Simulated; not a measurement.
**C2H10Al2O2: one molecule under many settings**

How do the results and run time of C2H10Al2O2 respond when the settings are drawn wide?

Method: the settings change from run to run; program: unnamed code, Gaussian basis.

**1. The relaxed structure**

An earlier PBE0-D4 in a triple-zeta def2 set relaxation fixed the geometry.

SMILES `[CH3][Al@H-]1[OH+][Al@@H-]([CH3])[OH+]1`, 16 atoms, charge 0, spin multiplicity 1.

Atoms are counted from 1 here; the program's logs count them from 0.

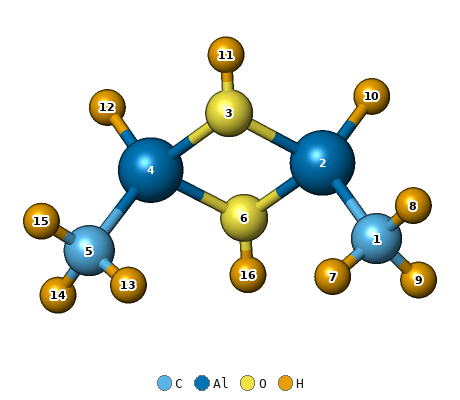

The structure; colours as in the key; atoms are numbered from 1 in the order of the file.

**2. wB97X/def2-TZVP**

Options: density fitting with def2-universal-jkfit.

in.yaml reads:

```yaml
crystal:
  periodic: [false, false, false]
  atoms:
    - {symbol: C, position_ang: [-1.364800, 2.043873, -0.574036]}
    - {symbol: Al, position_ang: [-0.817248, 0.997998, 0.978624]}
    - {symbol: O, position_ang: [0.989066, 0.547907, 0.989996]}
    - {symbol: Al, position_ang: [0.818491, -1.263513, 0.596039]}
    - {symbol: C, position_ang: [1.370155, -1.737542, -1.213755]}
    - {symbol: O, position_ang: [-0.987393, -0.820261, 0.627017]}
    - {symbol: H, position_ang: [-0.911829, 1.680622, -1.501899]}
    - {symbol: H, position_ang: [-1.081000, 3.095768, -0.465446]}
    - {symbol: H, position_ang: [-2.451412, 2.030190, -0.712402]}
    - {symbol: H, position_ang: [-1.246777, 1.382791, 2.459834]}
    - {symbol: H, position_ang: [1.569231, 0.849098, 1.689814]}
    - {symbol: H, position_ang: [1.271007, -2.097931, 1.870997]}
    - {symbol: H, position_ang: [1.033040, -1.007822, -1.956672]}
    - {symbol: H, position_ang: [0.981279, -2.716195, -1.515534]}
    - {symbol: H, position_ang: [2.460295, -1.800898, -1.293723]}
    - {symbol: H, position_ang: [-1.632104, -1.184105, 0.021157]}
basis:
  gaussian: {orbitals: def2-TZVP, fitting: {mean_field: def2-universal-jkfit}}
hamiltonian: {xc: {name: wB97X}}
```

Launch:

```bash
$ dft run in.yaml --threads 4 --pin off --events-out ev --progress --plain --max-ram 11315MiB
```

What it wrote:

```text
Functional definition: wB97X
  name "wB97X"
  cite "Chai & Head-Gordon, J. Chem. Phys. 128, 084106 (2008) doi:10.1063/1.2834918"
  cite "Becke, J. Chem. Phys. 107, 8554 (1997) doi:10.1063/1.475007"
  parameter omega = 0.3/bohr
  parameter cx = 0.157706
  parameter cx1 = 0.726479
  parameter cx2 = 1.04760
  parameter cx3 = -5.70635
  parameter cx4 = 13.2794
  parameter css1 = -4.33879
  parameter css2 = 18.2308
  parameter css3 = -31.7430
  parameter css4 = 17.2901
  parameter cos1 = 2.37031
  parameter cos2 = -11.3995
  parameter cos3 = 6.58405
  parameter cos4 = -3.78132
  # The coefficients of nought are those of the uniform gas.
  exchange = spin_sum(e_x_unif_sr(omega)*poly(b97_u_x, 1 - cx, cx1, cx2, cx3, cx4)) + cx*exact_x_sr(omega)
      + exact_x_lr(omega)
  correlation = spin_sum(e_c_pw_same_spin*poly(b97_u_same, 1, css1, css2, css3, css4))
      + integral(e_c_pw_opposite_spin*poly(b97_u_opposite, 1, cos1, cos2, cos3, cos4))
740 factors; integrals over basis functions are off by at most 8.8e-1 eV
740 factors; integrals over basis functions are off by at most 7.2e-7 eV
mean field evaluation 1: about -19520.0053 eV, gradient 8.1e1 eV
mean field evaluation 2: about -19521.8334 eV, gradient 7.7e1 eV
mean field evaluation 4: about -19531.8041 eV, gradient 2.7e0 eV
mean field evaluation 8: about -19531.8280 eV, gradient 7.8e-2 eV
mean field evaluation 16: about -19531.8280 eV, gradient 7.8e-6 eV
mean field -19531.82797649 eV, -717.7814389875 hartree, gradient 1.1e-5 eV, S^2 0.000000; 0 other end points of the search recorded, 0 dependent functions left out
reference -19531.82792923 eV, -717.7814372507 hartree; 32, 32 occupied and 226, 226 virtual orbitals, 740 factors
Total energy: -19531.82792923 eV, -717.7814372507 hartree
```

It took 9.6 s on 4 threads of Arm Neoverse V2, shared host; peak memory 0.89 GiB.

**3. PBE0/def2-mTZVPP**

Options: multiplicity 3, high accuracy.

in.yaml: that of step 2 with these lines changed.

```diff
@@ -20,3 +20,6 @@
 basis:
-  gaussian: {orbitals: def2-TZVP, fitting: {mean_field: def2-universal-jkfit}}
-hamiltonian: {xc: {name: wB97X}}
+  gaussian: {orbitals: def2-mTZVPP}
+magnetization: {spin_polarized: true, initial_magnetization: 2}
+hamiltonian: {xc: {name: PBE0}}
+accuracy: high
+output: {forces: true}
```

The command is unchanged.

What it wrote, cut to the lines that bear on the results:

```text
Functional definition: PBE0
  name "PBE0"
  cite "Adamo & Barone, J. Chem. Phys. 110, 6158 (1999) doi:10.1063/1.478522"
  cite "Perdew, Burke & Ernzerhof, Phys. Rev. Lett. 77, 3865 (1996) doi:10.1103/PhysRevLett.77.3865"
  parent pbe
[...]
4023 factors; integrals over basis functions are off by at most 6.0e-8 eV
[...]
mean field -19513.37599013 eV, -717.1033409960 hartree, gradient 1.7e-8 eV, S^2 2.004629; 12 other end points of the search recorded, 0 dependent functions left out
[...]
reference -19513.37599450 eV, -717.1033411566 hartree; 33, 31 occupied and 147, 149 virtual orbitals, 4023 factors
Total energy: -19513.37599450 eV, -717.1033411566 hartree
Atom 0 at    -1.364800     2.043873    -0.574036 Å, force    -0.386773     0.806897    -0.798305 eV/Å
Atom 1 at    -0.817248     0.997998     0.978624 Å, force     0.057692    -0.311894     0.350051 eV/Å
[...]
Atom 6 at    -0.911829     1.680622    -1.501899 Å, force     0.113613    -0.168842     0.119660 eV/Å
Atom 7 at    -1.081000     3.095768    -0.465446 Å, force     0.089673    -0.034047     0.115622 eV/Å
Atom 8 at    -2.451412     2.030190    -0.712402 Å, force     0.041575    -0.136956     0.136469 eV/Å
Atom 9 at    -1.246777     1.382791     2.459834 Å, force    -0.127699     0.105936     0.152584 eV/Å
Atom 10 at     1.569231     0.849098     1.689814 Å, force     0.420236     0.125364     0.223168 eV/Å
Atom 11 at     1.271007    -2.097931     1.870997 Å, force     0.238019    -0.392051     0.247070 eV/Å
Atom 12 at     1.033040    -1.007822    -1.956672 Å, force    -0.212809     0.277524     0.368606 eV/Å
Atom 13 at     0.981279    -2.716195    -1.515534 Å, force    -0.158556     0.107784     0.313411 eV/Å
Atom 14 at     2.460295    -1.800898    -1.293723 Å, force     0.005341     0.126767     0.257625 eV/Å
Atom 15 at    -1.632104    -1.184105     0.021157 Å, force    -0.303795    -0.329345    -0.122594 eV/Å
Dipole moment:     0.040272     0.090770    -0.477553 e Å
```

Wall time 66 s (4 threads of Arm Neoverse V2, shared host); peak memory 1.4 GiB.

Largest force 2.256 eV/Å, dipole 2.34 D, ⟨S²⟩ 2.005.

**4. B2GP-PLYP/def2-SVPD**

in.yaml: that of step 3 with these lines changed.

```diff
@@ -20,6 +20,3 @@
 basis:
-  gaussian: {orbitals: def2-mTZVPP}
-magnetization: {spin_polarized: true, initial_magnetization: 2}
-hamiltonian: {xc: {name: PBE0}}
-accuracy: high
-output: {forces: true}
+  gaussian: {orbitals: def2-SVPD}
+hamiltonian: {xc: {name: B2GP-PLYP}}
```

The command is unchanged.

What it wrote, cut to the lines that bear on the results:

```text
Functional definition: B2GP-PLYP
  name "B2GP-PLYP"
  cite "Karton, Tarnopolsky, Lamère, Schatz & Martin, J. Phys. Chem. A 112, 12868 (2008) doi:10.1021/jp801805p"
  cite "Becke, Phys. Rev. A 38, 3098 (1988) doi:10.1103/PhysRevA.38.3098"
  cite "Lee, Yang & Parr, Phys. Rev. B 37, 785 (1988) doi:10.1103/PhysRevB.37.785"
[...]
2060 factors; integrals over basis functions are off by at most 1.2e-3 eV
[...]
mean field -19496.24125078 eV, -716.4736509393 hartree, gradient 7.9e-6 eV, S^2 0.000000; 0 other end points of the search recorded, 0 dependent functions left out
14 core orbitals not correlated: weight in the atoms' cores, before any rotation towards them, 1.000 or more for the frozen orbitals, at most 0.000 for the correlated occupied ones
reference -19496.24143508 eV, -716.4736577120 hartree; 18, 18 occupied and 182, 182 virtual orbitals, 2060 factors
second order -26.81999265 eV of doubles, -0.00000000 eV of singles
Total energy: -19505.89663243 eV, -716.8284796702 hartree
```

Run time: 7.5 s. Hardware: 4 threads of Arm Neoverse V2, shared host.

**5. r2SCAN/def2-TZVPP**

in.yaml: that of step 4 with these lines changed.

```diff
@@ -20,3 +20,4 @@
 basis:
-  gaussian: {orbitals: def2-SVPD}
-hamiltonian: {xc: {name: B2GP-PLYP}}
+  gaussian: {orbitals: def2-TZVPP}
+hamiltonian: {xc: {name: r2SCAN}}
+output: {forces: true}
```

The command is unchanged.

What it wrote, cut to the lines that bear on the results:

```text
Functional definition: r2SCAN
  name "r2SCAN"
  cite "Furness, Kaplan, Ning, Perdew & Sun, J. Phys. Chem. Lett. 11, 8208 (2020) doi:10.1021/acs.jpclett.0c02405"
  cite "Furness, Kaplan, Ning, Perdew & Sun, J. Phys. Chem. Lett. 11, 9248 (2020) doi:10.1021/acs.jpclett.0c03077"
  parent r2scan
[...]
1790 factors; their error is unknown
[...]
mean field -19528.95515648 eV, -717.6758647994 hartree, gradient 3.9e-5 eV, S^2 0.000000; 0 other end points of the search recorded, 0 dependent functions left out
[...]
reference -19528.95517397 eV, -717.6758654420 hartree; 32, 32 occupied and 316, 316 virtual orbitals, 1790 factors
Total energy: -19528.95517397 eV, -717.6758654420 hartree
Atom 0 at    -1.364800     2.043873    -0.574036 Å, force     0.011783    -0.017668     0.050350 eV/Å
Atom 1 at    -0.817248     0.997998     0.978624 Å, force    -0.012029     0.016251     0.021905 eV/Å
[...]
Atom 6 at    -0.911829     1.680622    -1.501899 Å, force    -0.017982     0.021057     0.000770 eV/Å
Atom 7 at    -1.081000     3.095768    -0.465446 Å, force    -0.016800    -0.009433    -0.025914 eV/Å
Atom 8 at    -2.451412     2.030190    -0.712402 Å, force     0.018115     0.015703    -0.018676 eV/Å
Atom 9 at    -1.246777     1.382791     2.459834 Å, force     0.002651    -0.004983    -0.027690 eV/Å
Atom 10 at     1.569231     0.849098     1.689814 Å, force     0.028151     0.018658     0.010590 eV/Å
Atom 11 at     1.271007    -2.097931     1.870997 Å, force    -0.008235     0.009858    -0.025177 eV/Å
Atom 12 at     1.033040    -1.007822    -1.956672 Å, force     0.013907    -0.023049    -0.006733 eV/Å
Atom 13 at     0.981279    -2.716195    -1.515534 Å, force     0.017564     0.016402    -0.018536 eV/Å
Atom 14 at     2.460295    -1.800898    -1.293723 Å, force    -0.018331    -0.007236    -0.025616 eV/Å
Atom 15 at    -1.632104    -1.184105     0.021157 Å, force    -0.032441    -0.021057    -0.014025 eV/Å
Dipole moment:    -0.021853     0.014061    -0.176841 e Å
```

It took 8.5 s on 4 threads of Arm Neoverse V2, shared host.

Largest force 0.055 eV/Å, dipole 0.86 D.

**6. PBE-QIDH/aug-pcseg-2**

Set apart from the defaults: unrestricted orbitals, a grid of angular degree 23.

in.yaml: that of step 5 with these lines changed.

```diff
@@ -20,4 +20,5 @@
 basis:
-  gaussian: {orbitals: def2-TZVPP}
-hamiltonian: {xc: {name: r2SCAN}}
+  gaussian: {orbitals: aug-pcseg-2, final_grid: {core_spheres: 8, valence_spheres: 7, degree: 23}}
+magnetization: {spin_polarized: true, initial_magnetization: 0}
+hamiltonian: {xc: {name: PBE-QIDH}}
 output: {forces: true}
```

Launched as before.

What it wrote, cut to the lines that bear on the results:

```text
Functional definition: PBE-QIDH
  name "PBE-QIDH"
  cite "Brémond, Sancho-García, Pérez-Jiménez & Adamo, J. Chem. Phys. 141, 031101 (2014) doi:10.1063/1.4890314"
  cite "Perdew, Burke & Ernzerhof, Phys. Rev. Lett. 77, 3865 (1996) doi:10.1103/PhysRevLett.77.3865"
[...]
3109 factors; integrals over basis functions are off by at most 8.7e-4 eV
[...]
mean field -19504.35780059 eV, -716.7719286430 hartree, gradient 4.8e-6 eV, S^2 0.000000; 0 other end points of the search recorded, 0 dependent functions left out
14 core orbitals not correlated: weight in the atoms' cores, before any rotation towards them, 1.000 or more for the frozen orbitals, at most 0.000 for the correlated occupied ones
reference -19504.35782570 eV, -716.7719295659 hartree; 18, 18 occupied and 482, 482 virtual orbitals, 3109 factors
second order -31.00032192 eV of doubles, -0.00000000 eV of singles
[...]
Atom 6 at    -0.911829     1.680622    -1.501899 Å, force    -0.081926     0.064184     0.157800 eV/Å
Atom 7 at    -1.081000     3.095768    -0.465446 Å, force    -0.050514    -0.179943    -0.026006 eV/Å
Atom 8 at    -2.451412     2.030190    -0.712402 Å, force     0.188019     0.002278     0.018222 eV/Å
Atom 9 at    -1.246777     1.382791     2.459834 Å, force     0.026159    -0.026440    -0.111768 eV/Å
Atom 10 at     1.569231     0.849098     1.689814 Å, force    -0.189292    -0.093377    -0.256709 eV/Å
Atom 11 at     1.271007    -2.097931     1.870997 Å, force    -0.033849     0.056297    -0.097770 eV/Å
Atom 12 at     1.033040    -1.007822    -1.956672 Å, force     0.058007    -0.129395     0.125002 eV/Å
Atom 13 at     0.981279    -2.716195    -1.515534 Å, force     0.066269     0.170594     0.046745 eV/Å
Atom 14 at     2.460295    -1.800898    -1.293723 Å, force    -0.188271     0.010673     0.006157 eV/Å
Atom 15 at    -1.632104    -1.184105     0.021157 Å, force     0.216612     0.119582     0.219515 eV/Å
Dipole moment:    -0.022489     0.009404    -0.152046 e Å
```

Run time: 3.6 min. Hardware: 4 threads of Arm Neoverse V2, shared host; peak memory 5.2 GiB.

Largest force 0.332 eV/Å, dipole 0.74 D, ⟨S²⟩ 0.000.

[end of part 1 of 2]
